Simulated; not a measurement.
# V_N (site 1) (+2) in a 126-atom cell of Si3N4 (P6_3/m), part 2 of 3

Aim: the structure, spin and electronic states of V_N (site 1) in Si3N4 (P6_3/m) with charge +2. The model is a cell of 126 host atoms with 1 N taken out.

Plane-wave PAW DFT, PBEsol; relaxation and single points of a defect supercell at fixed charge in a uniform background.

So far: Starting point; Geometry, PBEsol.

## 2. Geometry, PBEsol (continued)

Level of this step: plane-wave PAW DFT, PBEsol; relaxation of all atoms of a defect supercell at fixed charge in a uniform background; PAW set soft_1.

The steps of the relaxation:

| step | energy less that of the first step (eV) | largest force component (eV/Å) |
| --- | --- | --- |
| 1 | 0.0000 | 3.0775 |
| 2 | -3.2849 | 1.9264 |
| 3 | -5.1788 | 0.1997 |
| 4 | -5.1905 | 0.0619 |
| 5 | -5.1920 | 0.0647 |
| 6 | -5.1918 | 0.0863 |
| 7 | -5.1929 | 0.0118 |

Relaxation step 6 was tried and not accepted.

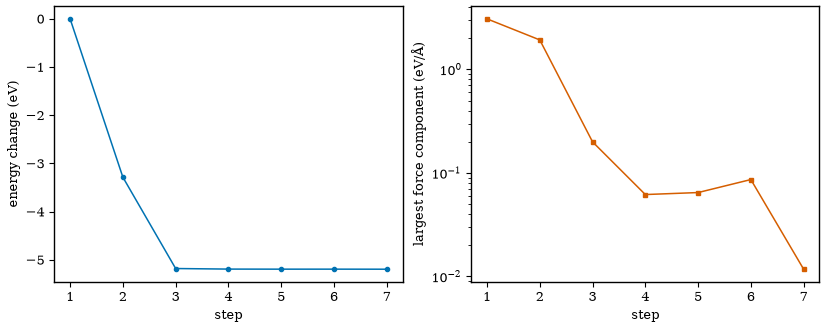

Energy and largest force along the relaxation.

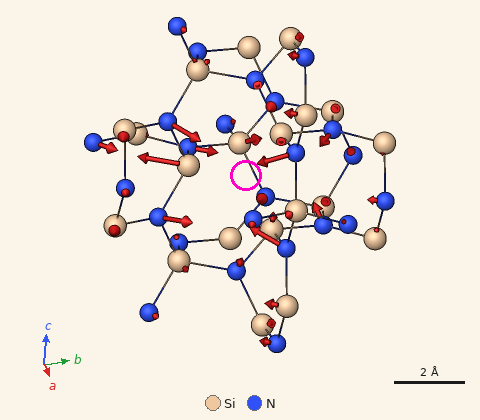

Displacements in the relaxation from the typed sites near the centre, exaggerated; the longest in the cell stands for 0.06 Å. A ring marks the centre wherever it is empty.

The atoms that moved most (Å, from the sites as typed, ahead of the random displacement):

```csv
atom,dx,dy,dz,length
Si56,0.004,-0.063,-0.001,0.064
N115,0.018,0.052,-0.009,0.056
N74,0.018,0.052,0.008,0.055
N122,0.007,-0.045,-0.022,0.051
N81,0.007,-0.046,0.019,0.050
N62,-0.005,0.034,0.000,0.034
N76,0.008,0.032,-0.001,0.033
Si44,-0.028,0.013,0.001,0.031
```

The largest force component ends at 0.0118 eV/Å, within the tolerance of 0.02 eV/Å. The energy fell by 5.19 eV, counted from the randomly displaced start.

The atoms nearest to the centre after the run:

```
 atom  distance (Å)
Si100         1.726
 Si59         1.729
 Si56         1.805
  N62         2.754
 N122         2.776
  N81         2.778
 N115         2.779
  N74         2.780
 N107         2.830
  N66         2.831
```

## 3. Single point on the relaxed structure

Defect states can disperse in a cell of this size, so the energy is taken again at a 2×2×2 shifted mesh, on the relaxed structure. This run also reports how far each state near the gap is spread, and the spin density at the nuclei.

The sampling is now a 2×2×2 shifted mesh.

Input file qp2_M1.point/input.yaml:

```yaml
crystal:
  checkpoint: "../qp2_M1.relax_smeared.run"
  host: checkpoint
total_charge: 2
basis:
  ecutwfc: 420
  xc_grid: 2
hamiltonian:
  xc: pbesol
  pseudopotentials: { kind: paw, paw: { folder: soft_1 }, xc_functional: pbe }
kpoints:
  mp_grid: { grid: [2, 2, 2], shift: [0.5, 0.5, 0.5] }
magnetization:
  spin_polarized: true
  initial_magnetization: 1
  spin_locking: { lock_magnetization: hard }
scf:
  occupations: { method: fermi_dirac, width: 0.01 }
  max_iter: 80
output:
  forces: true
  eigenvalues: true
  charged_corrections:
    epsilon: [4.29, 4.29, 4.37]
    static_epsilon: [8.29, 8.29, 8.25]
    defect_position: [0.576408, 0.453208, 0.583333]
  eigenstates: { localisation: true }
  populations: true
  efg: {}
checkpoint:
  read: "../qp2_M1.relax_smeared.run"
  write: "../qp2_M1.point.run"
  compress: false
  write_wavefunctions: false
  write_every: 100000
```

The run is started by

```console
$ dft run input.yaml --threads 8 --pin off --max-ram 22609MiB --backend cpu --events-out ev --progress --plain --runs-dir out
```

Numbers of over 12 decimals in the logs are rounded to 6 here.

What it wrote:

```text
[...]
crystal.checkpoint: the structure is that of <dir>, a `relax` run, at its step 7: its result, under pbesol at a charge of 2 e; 125 atoms read, 0 with a starting moment; crystal.structure_sha256 for this input is
[...]
Crystal: 125 atoms, lattice volume = 1318.628 Å³
Basis set: ecut = 420 eV, 25805 PW (Γ), exchange–correlation on 180×180×120 points (8 copies of the dense FFT grid, shifted against one another)
Bands: 410, of which v1, the nominal top of the filled ones, is band 285 counted from 1 (284 counted from 0)
Symmetry: 1 space group operations
[...]
k-points: 4 of 8 (time reversal used)
[...]
Stability of the state it starts from, as read at its close in the collinear treatment: not read negative (Ritz values of 1 − χ₀K, real part plus size of imaginary part, from 1.1 to 1.2, by its mixing steps under no symmetry); [...]
Starting moments: Σ|m| = 1 μB on 125 of 125 sites; this step starts from the density that it was given
[...]
iter 1 solved again at ethr=5.68e-6 eV; its pass at ethr=3.10e-3 eV (dr2=3.23e-2 eV) is discarded
[...]
SCF iter  10: F=-60598.257933 eV  HF=-60598.257933 eV  |F-HF|=3.03e-9  |Δ(HF+E_count)|=  2.04e-10  Δρ=1.74e-7 (↑1.45e-7 ↓1.74e-7)  dr2=2.08e-9  dr2_m=6.77e-11  M=1.000 μB ∫|m|=1.086 μB  ethr=6.86e-12  ⟨swp⟩=3.2  Hψ=7308  notcnv=0
SCF 1 converged in 10 iterations: F = -60598.257933 eV  dr2 = 2.08e-9
[...]
SCF converged after 10 iterations
[...]
Magnetization: 1.0000 μB (285.0000 up, 284.0000 down)
Absolute magnetization: 1.0870 μB (∫|ρ↑−ρ↓|, with the PAW one-centre terms)
[...]
Per-site moments (μB) at R_I (Å): [(-0.000172471, 0.716958), (-0.000149399, 0.715407), (-0.000249936, 0.715980), [... 122 left out ...]
Free energy (F): -60598.257933 eV
[...]
Internal energy: -60598.253688 eV  (E = F + TS)
E sigma→0 (E₀):  -60598.255811 eV
Entropy (-TS):   -0.004245 eV (-0.034 meV/atom)
Fermi energy:    7.877498 (↑ 9.115268, ↓ 7.862960) eV
[...]
--- Forces (eV/Å), atoms counted from 1 ---
  atom   1  Si     0.05235674    -0.05742399    -0.00898659
  atom   2  Si     0.00326995    -0.06181943     0.00032974
  [... 53 atoms left out ...]
  atom  56  Si    -0.01916173    -0.04286052     0.00768265
  [... 2 atoms left out ...]
  atom  59  Si    -0.00862233     0.04268480     0.00976598
  [... 2 atoms left out ...]
  atom  62  N      0.00165142     0.01863599     0.00239322
  [... 3 atoms left out ...]
  atom  66  N     -0.00139481    -0.00739940     0.00100588
  [... 7 atoms left out ...]
  atom  74  N     -0.00953545     0.01884154    -0.00426331
  [... 6 atoms left out ...]
  atom  81  N     -0.00895224    -0.01769803    -0.00217912
  [... 18 atoms left out ...]
  atom 100  Si     0.00594689     0.02757968    -0.00321610
  [... 6 atoms left out ...]
  atom 107  N      0.00715587    -0.01927044     0.01039422
  [... 7 atoms left out ...]
  atom 115  N     -0.01054637     0.01703155    -0.00113676
  [... 6 atoms left out ...]
  atom 122  N     -0.01106466    -0.01992724     0.00477186
  [... 3 atoms left out ...]
  max |Σ_I F_I| component: 1.71e-6 eV/Å
--- PAW observables at the nuclei: V_zz in 10²¹ V/m², potentials from the cell's mean, atoms counted from 1 ---
  [... 110 lines on atoms farther from the defect left out ...]
  atom  56  Si V_zz =    +7.298334   η = 0.0164   by run symmetry: allowed
            electrostatic potential = -1358.891263 V   contact ρ = 12822.540452 e/Å³   contact ρ_s (e/Å³): all electrons -0.004593, valence -0.004404
  [... 4 lines on atoms farther from the defect left out ...]
  atom  59  Si V_zz =    +3.807074   η = 0.4035   by run symmetry: allowed
[...]
atom  62  N  V_zz =    -5.273139   η = 0.3403   by run symmetry: allowed
[...]
atom  66  N  V_zz =    -4.409599   η = 0.2658   by run symmetry: allowed
[...]
atom  74  N  V_zz =    -4.428660   η = 0.2724   by run symmetry: allowed
[...]
atom  81  N  V_zz =    -4.783756   η = 0.2640   by run symmetry: allowed
[...]
atom 100  Si V_zz =    +3.800091   η = 0.4061   by run symmetry: allowed
[...]
atom 107  N  V_zz =    -4.406928   η = 0.2665   by run symmetry: allowed
[...]
atom 115  N  V_zz =    -4.431754   η = 0.2700   by run symmetry: allowed
[...]
atom 122  N  V_zz =    -4.787314   η = 0.2651   by run symmetry: allowed
[...]
F Makov-Payne    = n/a  (the rows are of the electrons' constant alone; dft place-levels tells what screens the charge)
[...]
--- Band table (eV; the first three rows and the last of 8) ---
[...]
[... further k-points left out ...]
--- Löwdin populations: 125 sites ---
  site symbol       q [e]    m [muB]
     0     Si      2.6354    -0.0015
     1     Si      2.6328    -0.0012
  [... 53 atoms left out ...]
    55     Si      2.8221     0.0001
  [... 2 atoms left out ...]
    58     Si      2.9124     0.0006
  [... 2 atoms left out ...]
    61      N      5.8823     0.0091
  [... 3 atoms left out ...]
    65      N      5.8741     0.0069
  [... 7 atoms left out ...]
    73      N      5.8648     0.0053
  [... 6 atoms left out ...]
    80      N      5.8692     0.0077
  [... 18 atoms left out ...]
    99     Si      2.9124     0.0006
  [... 6 atoms left out ...]
   106      N      5.8744     0.0068
  [... 7 atoms left out ...]
   114      N      5.8648     0.0054
  [... 6 atoms left out ...]
   121      N      5.8691     0.0077
  [... 3 atoms left out ...]
  spilling = 0.014023 (of n_electrons = 569.000000)
```

Wall time 5.2 min (8 threads of Arm Neoverse V2, shared host); peak memory 16 GiB.

Under PBEsol at a 2×2×2 shifted mesh the largest force component on this structure is 0.13 eV/Å, so it isn't at rest in these settings.

States next to the filling edge at the first k-point, on the run's own zero (eigenstates.tsv). The participation number counts the atoms that a state is spread over, of 125; bands count from 0.

```csv
spin,band,energy (eV),occupation,participation,largest share on,share
down,279,7.560,1.00,21.4,N19,0.09
down,280,7.589,1.00,58.5,N64,0.04
down,281,7.646,1.00,36.7,N103,0.05
down,282,7.756,1.00,31.0,N105,0.07
down,283,7.768,1.00,59.3,N104,0.05
down,284,7.846,0.84,40.4,N64,0.06
down,285,10.354,0.00,6.9,Si100,0.26
down,286,10.508,0.00,7.2,Si56,0.31
down,287,12.279,0.00,24.0,Si56,0.12
down,288,12.659,0.00,106.7,Si46,0.02
down,289,12.702,0.00,109.4,Si52,0.02
up,279,7.502,1.00,22.2,N19,0.08
up,280,7.549,1.00,62.6,N64,0.03
up,281,7.604,1.00,37.0,N103,0.07
up,282,7.700,1.00,28.1,N105,0.06
up,283,7.730,1.00,71.1,N104,0.03
up,284,7.795,1.00,47.0,N64,0.05
up,285,10.348,0.00,6.8,Si100,0.26
up,286,10.502,0.00,7.2,Si56,0.31
up,287,12.275,0.00,24.0,Si56,0.12
up,288,12.656,0.00,106.6,Si46,0.02
up,289,12.699,0.00,109.4,Si52,0.02
```

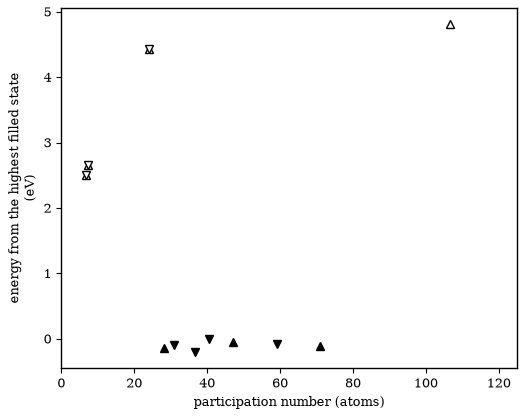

States next to the filling edge at the first k-point: energy against spread. Filled marks are occupied, open marks empty; triangles up and down are the spins.

Valence electrons by atom (Löwdin), nearest atoms first, with the excess over far atoms of the same element, which can also hold differences between inequivalent host sites (the log counts sites from 0):

```csv
atom,distance from the centre (Å),electrons,excess
Si100,1.73,2.912,0.278
Si59,1.73,2.912,0.278
Si56,1.81,2.822,0.188
N62,2.75,5.882,-0.007
N122,2.78,5.869,-0.020
N81,2.78,5.869,-0.020
N115,2.78,5.865,-0.024
N74,2.78,5.865,-0.024
```

The atoms' spheres hold 0.72 of the 1 μB, none over 0.03 μB.

Isotropic hyperfine couplings from the contact spin densities (Fermi contact term with core polarisation, no dipolar part), the largest:

| atom | isotope | distance from the centre (Å) | contact spin density (e/Å³) | A (MHz) |
| --- | --- | --- | --- | --- |
| Si3 | 29Si | 5.81 | -0.0227 | 3.0 |
| Si86 | 29Si | 5.81 | -0.0225 | 3.0 |
| Si6 | 29Si | 6.49 | -0.0218 | 2.9 |
| Si18 | 29Si | 8.11 | -0.0217 | 2.9 |
| Si60 | 29Si | 6.98 | -0.0213 | 2.8 |
| Si45 | 29Si | 5.03 | -0.0213 | 2.8 |
| Si48 | 29Si | 5.03 | -0.0213 | 2.8 |
| Si101 | 29Si | 6.98 | -0.0213 | 2.8 |
| Si89 | 29Si | 5.02 | -0.0212 | 2.8 |
| Si11 | 29Si | 6.66 | -0.0206 | 2.7 |

(Part 2 of 3 ends here.)

[Logs are printed without paths, hosts, clocks, repeated set-up lines and the standing remarks that a program may print on its own settings, such as how far it seeks lower states.]

[Hosts, paths, dates, database ids (printed as entryN), source tags and the programs' standing remarks are cut or masked in the printed files.]

[A defect's name tells the site on which it was built; relaxed atoms can leave that site.]

[For some hosts the program warned that the k-mesh of the response run may be too coarse for force constants and the static dielectric constant; such warnings are not shown here.]
